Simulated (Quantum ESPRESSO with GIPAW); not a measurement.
# How far the functional moves the shieldings of BiClO

BiClO, tetragonal, space group P4/nmm (No. 129). Shieldings were computed by the GIPAW method with LDA, Wu-Cohen and PBEsol in Quantum ESPRESSO, after the atoms had been relaxed in the given cell. Atoms, cutoff and mesh are the same in all of them. The shieldings leave out the macroscopic shape term, which is the same for all sites.

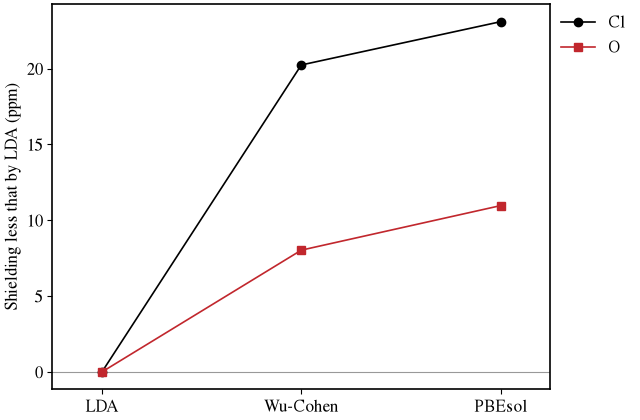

| site | neighbours | LDA (ppm) | Wu-Cohen (ppm) | PBEsol (ppm) |
| --- | --- | --- | --- | --- |
| Cl | four Bi at 3.05 Å | 664.9 | 685.1 | 688.0 |
| O | four Bi at 2.32 Å | −14.2 | −6.1 | −3.2 |

Cl answers more to the functional: its shielding spans 23.1 ppm, that of O only 11.0 ppm. Shieldings of different functionals shouldn't be mixed: a shift needs its reference from the same one. Spin–orbit coupling, which Bi would call for, is left out.

Wall times in the study that this comes from, which may hold more runs than are used here (BiClO, 6 atoms, k-mesh 7×7×4, cutoff 55 Ry), all on 4 MPI ranks of Arm Neoverse V1, shared host:

| program | run | level | wall time |
| --- | --- | --- | --- |
| Quantum ESPRESSO's pw.x | SCF | PBEsol | 47 s |
| Quantum ESPRESSO's gipaw.x | NMR shieldings | PBEsol | 10 min |
| Quantum ESPRESSO's pw.x | SCF | LDA | 43 s |
| Quantum ESPRESSO's gipaw.x | NMR shieldings | LDA | 9.8 min |
| Quantum ESPRESSO's pw.x | SCF | Wu-Cohen | 44 s |
| Quantum ESPRESSO's gipaw.x | NMR shieldings | Wu-Cohen | 9.6 min |

Each time is that of one step. Some steps read the files of earlier runs, which need not all be listed here.

[This study's Quantum ESPRESSO runs used a patched development version (8.0dev).]
